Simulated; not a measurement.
# The interstitial O_i (void) in AlN (F-43m) at charge −2, part 2 of 2

Wanted: the geometry of O_i (void) at charge −2 in AlN (F-43m), and the states that it brings. We take a cell of 54 host atoms with 1 O put in.

Plane-wave PAW DFT, r2SCAN; relaxation and single points of a defect supercell at fixed charge in a uniform background.

So far: The structure; Relaxing the atoms, r2SCAN.

## 2. Relaxing the atoms, r2SCAN (continued)

Level of this step: plane-wave PAW DFT, r2SCAN; relaxation of all atoms of a defect supercell at fixed charge in a uniform background; PAW set soft_1.

The steps of the relaxation:

```
step  energy less that of the first step (eV)  largest force component (eV/Å)
   1                                   0.0000                          6.3503
   2                                  -5.6971                          3.6561
   3                                  -6.7905                          2.4573
   4                                  -7.0025                          0.9614
   5                                  -7.0878                          1.0366
   6                                  -7.4182                          0.8973
   7                                  -7.7928                          1.2451
   8                                  -8.2750                          1.4802
   9                                  -8.8210                          1.6300
  10                                  -9.3823                          1.6124
  11                                 -10.1733                          1.3009
  12                                 -10.9042                          0.9807
  13                                 -11.4096                          0.1552
  14                                 -11.3725                          0.2703
  15                                 -11.4153                          0.0818
  16                                 -11.4214                          0.0327
  17                                 -11.4216                          0.0237
  18                                 -11.4217                          0.0053
```

Relaxation step 14 was tried and not accepted.

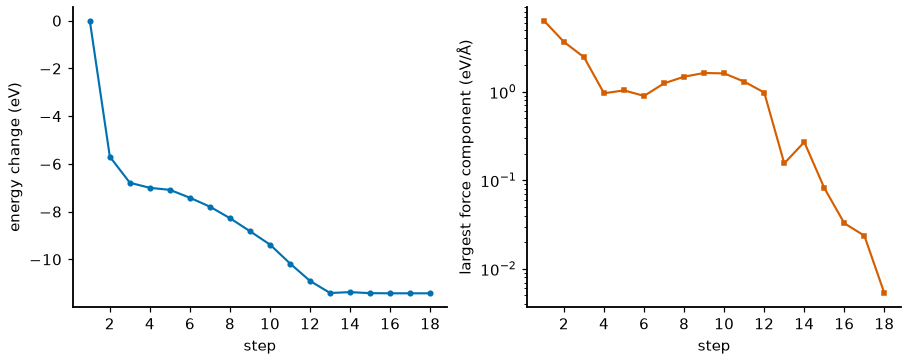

Energy and largest force along the relaxation.

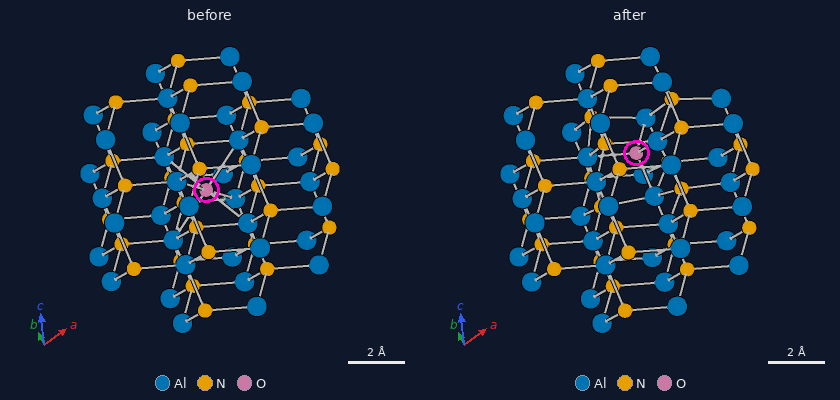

Before and after: the atoms that start within 5 Å of the centre. O55, which moves most, is ringed if it is among them.

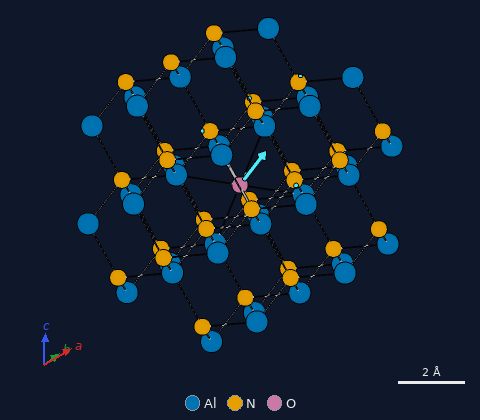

Displacements in the relaxation from the typed sites near the centre, scaled, the mean shift taken out; the longest in the cell stands for 1.86 Å.

The atoms that moved most (Å, from the sites as typed, ahead of the random displacement, the mean shift of all atoms taken out):

```csv
atom,dx,dy,dz,length
O55,1.071,1.071,1.072,1.855
N36,-0.190,-0.018,-0.017,0.192
N6,-0.018,-0.190,-0.017,0.192
N14,-0.018,-0.017,-0.190,0.191
N24,-0.019,-0.019,0.153,0.155
N32,-0.019,0.152,-0.019,0.155
N2,0.152,-0.019,-0.019,0.154
Al19,-0.088,-0.087,-0.087,0.151
```

The largest force component ends at 0.0053 eV/Å, within the tolerance of 0.02 eV/Å. The energy fell by 11.42 eV, counted from the randomly displaced start.

Neighbours of O55 at the end:

```csv
atom,distance (Å)
Al19,1.777
Al1,1.779
Al31,1.780
Al23,1.780
N36,2.354
N6,2.354
N14,2.354
N24,2.358
N32,2.358
N2,2.358
```

## 3. Single point

The relaxed structure is kept and the sampling changed to a 2×2×2 shifted mesh. This run also reports how far each state near the gap is spread.

The sampling is now a 2×2×2 shifted mesh.

Input file qm2.point/input.yaml:

```yaml
crystal:
  checkpoint: "../qm2.relax.run"
  host: checkpoint
total_charge: -2
basis:
  ecutwfc: 500
  xc_grid: 2
hamiltonian:
  xc: r2scan
  pseudopotentials: { kind: paw, paw: { folder: soft_1 } }
kpoints:
  mp_grid: { grid: [2, 2, 2], shift: [0.5, 0.5, 0.5] }
scf:
  occupations: { method: fermi_dirac, width: 0.01 }
  max_iter: 80
output:
  forces: true
  eigenvalues: true
  charged_corrections:
    epsilon: 4.64
    static_epsilon: 8.51
    defect_position: [0.166667, 0.833333, 0.833333]
  eigenstates: { localisation: true }
  populations: true
  band_densities: [{ bands: [v1, v1] }, { bands: [c1, c1] }]
  write_density: true
  write_potential: true
  volumetric_format: npy
  elf: true
checkpoint:
  read: "../qm2.relax.run"
  write: "../qm2.point.run"
  compress: false
  write_wavefunctions: false
  write_every: 100000
```

Run with:

```bash
$ dft run input.yaml --threads 4 --pin off --max-ram 7536MiB --backend cpu --events-out ev --progress --plain --runs-dir out
```

Numbers of over 12 decimals in the logs are rounded to 6 here.

Log:

```text
[...]
crystal.checkpoint: the structure is that of <dir>, a `relax` run, at its step 18: its result, under r2scan at a charge of -2 e; 55 atoms read, 0 with a starting moment; crystal.structure_sha256 for this input is
[...]
Crystal: 55 atoms, lattice volume = 563.102 Å³
Basis set: ecut = 500 eV, 14331 PW (Γ), exchange–correlation on 144×144×144 points (8 copies of the dense FFT grid, shifted against one another)
Bands: 167, of which v1, the nominal top of the filled ones, is band 112 counted from 1 (111 counted from 0)
Symmetry: 1 space group operations
[...]
k-points: 4 of 8 (time reversal used)
[...]
SCF iter   7: F=-25615.032006 eV  HF=-25615.032006 eV  |F-HF|=2.03e-9  |Δ(HF+E_count)|=   3.83e-8  Δρ=1.21e-6  dr2=7.23e-9  dr2_τ=7.54e-10  ethr=4.46e-11  ⟨swp⟩=22.8  Hψ=5187  notcnv=0
SCF 1 converged in 7 iterations: F = -25615.032006 eV  dr2 = 7.23e-9
[...]
SCF converged after 7 iterations
Free energy (F): -25615.032006 eV
[...]
Internal energy: -25615.032006 eV  (E = F + TS)
E sigma→0 (E₀):  -25615.032006 eV
Fermi energy:    9.465877 eV
[...]
--- Forces (eV/Å), atoms counted from 1 ---
  atom   1  Al    -0.02425663     0.06358131     0.06306285
  atom   2  N     -0.02908505    -0.01740789    -0.01800907
  [... 2 atoms left out ...]
  atom   5  Al     0.02454015     0.05341387     0.02292215
  atom   6  N     -0.05101562    -0.05435444    -0.05240699
  [... 6 atoms left out ...]
  atom  13  Al     0.02391038     0.02351153     0.05164676
  atom  14  N     -0.05074081    -0.05177438    -0.05504722
  [... 3 atoms left out ...]
  atom  18  N     -0.06825581    -0.06823532    -0.06950284
  [... 4 atoms left out ...]
  atom  23  Al     0.06427954     0.06342591    -0.02562191
  [... 7 atoms left out ...]
  atom  31  Al     0.06390612    -0.02486947     0.06247650
  [... 4 atoms left out ...]
  atom  36  N     -0.05477162    -0.05204284    -0.05273228
  [... 18 atoms left out ...]
  atom  55  O      0.00982374     0.00845027     0.00787105
  max |Σ_I F_I| component: 3.92e-2 eV/Å
--- Charged-cell corrections in eV (Makov–Payne, q = -2.000 e, ε = 4.640 of the electrons, 8.510 with the ions) ---
[...]
E_corr1          = +2.170906  (monopole, q²α_M/2εL)
  F Makov-Payne    = n/a  (the rows are of the electrons' constant alone; dft place-levels tells what screens the charge)
[...]
--- Band table (eV) ---
[...]
[... further k-points left out ...]
--- Löwdin populations: 55 sites ---
  site symbol       q [e]
     0     Al      1.8698
     1      N      6.0733
  [... 2 atoms left out ...]
     4     Al      1.9107
     5      N      6.0730
  [... 6 atoms left out ...]
    12     Al      1.9107
    13      N      6.0730
  [... 3 atoms left out ...]
    17      N      6.0602
  [... 4 atoms left out ...]
    22     Al      1.8698
  [... 7 atoms left out ...]
    30     Al      1.8697
  [... 4 atoms left out ...]
    35      N      6.0730
  [... 18 atoms left out ...]
    54      O      6.9330
  spilling = 0.008419 (of n_electrons = 224.000000)
--- Band densities, each state counted as filled ---
  window                                       electrons  max residual (eV)  cut levels
  bands: [v1, v1]                               2.000000             3.0e-9           1
  bands: [c1, c1]                               2.000000             1.5e-4           0
```

Run time: 46 s. Hardware: 4 threads of Arm Neoverse V1, shared host; peak memory 2.6 GiB.

Under r2SCAN at a 2×2×2 shifted mesh the largest force component on this structure is 0.07 eV/Å.

From eigenstates.tsv, first k-point; energies on the run's zero. The participation number counts the atoms that a state is spread over, of 55; bands count from 0.

```csv
spin,band,energy (eV),occupation,participation,largest share on,share
both,106,6.662,2.00,13.8,N6,0.14
both,107,6.923,2.00,12.0,N26,0.19
both,108,6.923,2.00,12.0,N22,0.16
both,109,7.366,2.00,8.9,O55,0.26
both,110,7.610,2.00,8.7,O55,0.23
both,111,7.610,2.00,8.7,O55,0.23
both,112,11.881,0.00,45.3,Al17,0.03
both,113,11.999,0.00,50.0,Al17,0.03
both,114,11.999,0.00,50.0,Al17,0.03
both,115,12.225,0.00,51.7,N46,0.03
both,116,12.749,0.00,48.6,Al9,0.03
```

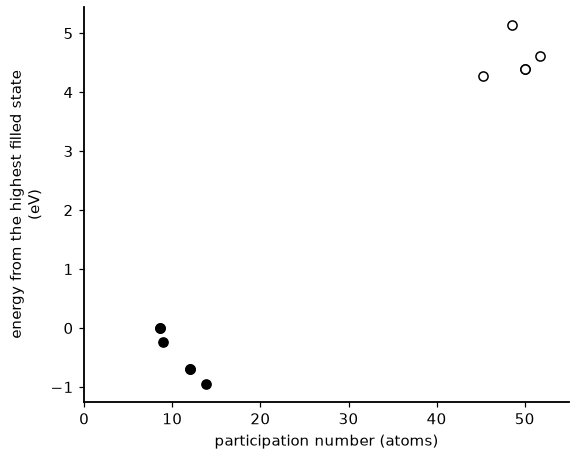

States next to the filling edge at the first k-point: energy against spread. Filled marks are occupied, open marks empty.

Under r2SCAN at the first k-point of a 2×2×2 shifted mesh, the highest filled state is spread over 9 of 55 atoms, and the lowest empty one, 4.27 eV above it, is spread over 45 of 55 atoms.

Valence electrons by atom (Löwdin), nearest atoms first, with the excess over far atoms of the same element, which can also hold differences between inequivalent host sites (the log counts sites from 0):

```
atom  distance from the centre (Å)  electrons  excess
 O55                          1.85      6.933       -
 N18                          1.93      6.060  -0.004
 N14                          1.98      6.073   0.008
  N6                          1.99      6.073   0.008
 N36                          2.00      6.073   0.008
 Al1                          2.09      1.870  -0.039
Al31                          2.10      1.870  -0.039
Al23                          2.11      1.870  -0.039
```

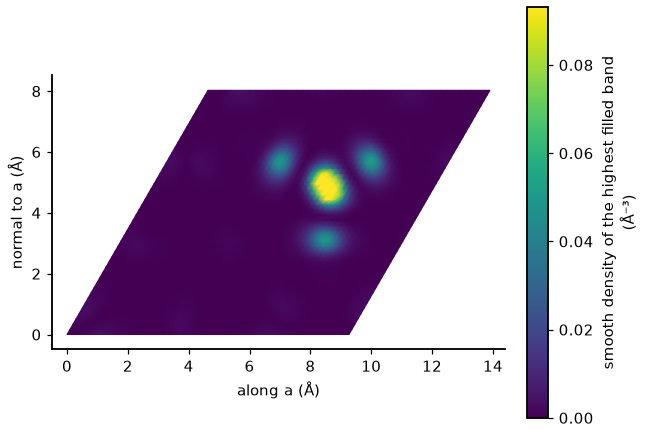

Smooth density of the highest filled band in the ac plane at fractional y = 0.833, through the centre.

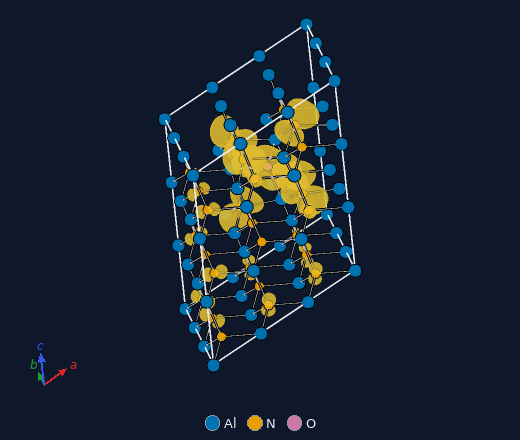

Surface of smooth density of the highest filled band = 0.014 Å⁻³, which holds about 70 % of the integral of its size. Bonds to atoms that aren't drawn are left out.

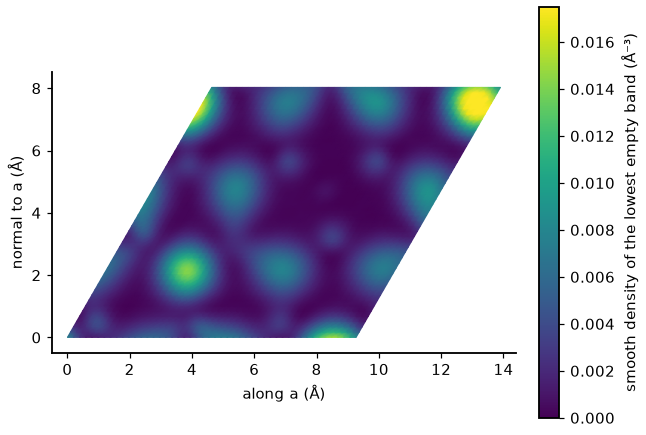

Smooth density of the lowest empty band in the ac plane at fractional y = 0.833, through the centre.

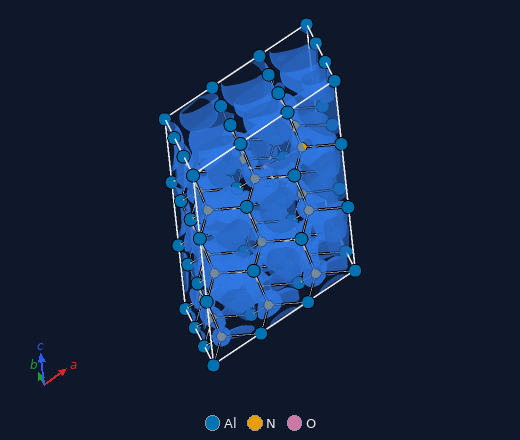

Surface of smooth density of the lowest empty band = 0.0037 Å⁻³, which holds about 70 % of the integral of its size. Bonds to atoms that aren't drawn are left out.

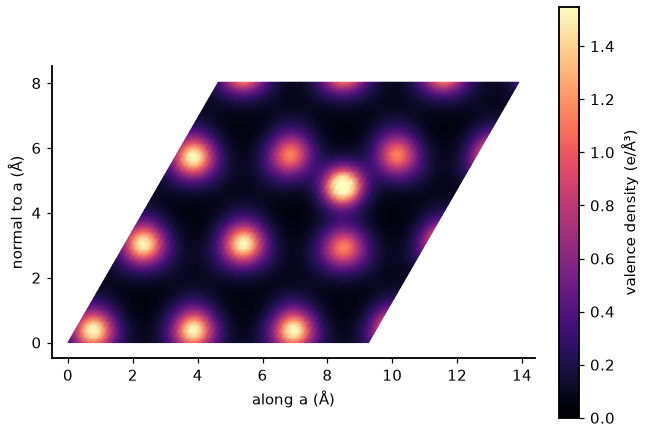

Valence density in the ac plane at fractional y = 0.833, through the centre. It is the smooth field of the valence electrons, not physical close to the nuclei.

From the caveats of place-levels on the r2SCAN run of this state at a 2×2×2 shifted mesh, each cut to its opening words:

- charge −2: it parts from the run at its places by a charge that spreads by about 1.8 Å along one vector (1.3 Å or more is wide), by its potential at epsilon 4.64, taken [...]
- charge −2: its alignment with the host at atomic sites is doubtful: the mean over the far sites moves by -0.1037 eV from their farther parts to their nearer, more than [...]

## 4. What came out

```yaml
charge: −2
total_moment: none, the run has no spin polarisation
energy_gained_in_the_first_finished_relaxation_of_this_state_as_set_up: 11.42 eV, from the start as set up
largest_displacement_from_the_places_given_at_the_start: 1.86 Å
neighbours_of_o55: Al 1.78, Al 1.78, Al 1.78, Al 1.78, N 2.35, N 2.35, N 2.35, N 2.36, N 2.36, N 2.36 Å
highest_filled_state_at_the_first_k_point: spread over 9 of 55 atoms
lowest_empty_state_at_the_first_k_point: 4.27 eV above it, spread over 45 of 55 atoms
```

At charge −2 the cell relaxes by 11.42 eV from its start (a figure that depends in part on that start) in its first finished relaxation; after the last one (r2SCAN) atoms stand up to 1.86 Å from the places given at the start; at the first k-point the highest filled state is spread over 9 of 55 atoms and the lowest empty one lies 4.27 eV above it. place-levels (r2SCAN) holds charge −2 at 0 μB, and puts (−1/−2) at 1.77 eV (no change of the lowest state) above the valence top, with a gap of 3.92 eV. The energy fell by 11.422 eV from the randomly displaced start; against the sites as typed, O55 ends farthest off, by 1.86 Å, once the mean shift is taken out. O55 ends 1.85 Å from where it was put, so the defect's name tells the start alone. Against a neutral run at the same places, place-levels reads the difference in charge as wide (1.76 Å where it is widest against the cell, wide from 1.31 Å); the carrier so read can be that of either run. What this leaves open: r2SCAN makes the gap too small and tends to spread out bound carriers.

[Logs are printed without paths, hosts, clocks, repeated set-up lines and the standing remarks that a program may print on its own settings, such as how far it seeks lower states.]

[Hosts, paths, dates, database ids (printed as entryN), source tags and the programs' standing remarks are cut or masked in the printed files.]

[A defect's name tells the site on which it was built; relaxed atoms can leave that site.]

[For some hosts the program warned that the k-mesh of the response run may be too coarse for force constants and the static dielectric constant; such warnings are not shown here.]
